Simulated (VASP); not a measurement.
BN, space group P6_3mc: imaginary dielectric function against photon energy.

Computed with VASP 6.6.1: r2SCAN; plane waves and PAW (N, B). Settings: PAW datasets (N, B), PAW release PBE 64, 14×14×8 k-mesh, ENCUT 520 eV, ISMEAR 0, SIGMA 0.05 eV. Independent particles: no excitons, no quasiparticle shift.

The database entry behind the starting cell has ideal inner coordinates that were not refined, so it need not match the best structure at ambient conditions.

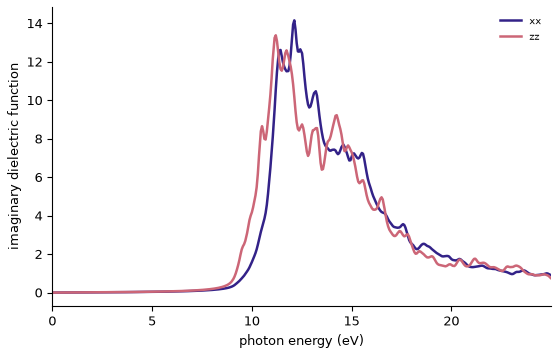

Imaginary dielectric function against photon energy.

Question: Describe the result.

The imaginary dielectric function (xx) has its highest peak at 12.1 eV. It passes 3 % of its top at 9.19 eV. Light drives vertical transitions, so the absorption sets in only above the least direct gap, 9.04 eV, apart from the broadening.

Run time: 38 s on 4 MPI ranks of Intel Xeon Platinum 8488C (Sapphire Rapids), shared host (VASP, SCF and optical response, r2SCAN, BN, 4 atoms, k-mesh 14×14×8, cutoff 520 eV).

[Hosts, paths, dates, database ids (printed as entryN), source tags and the programs' standing remarks are cut or masked in the printed files.]
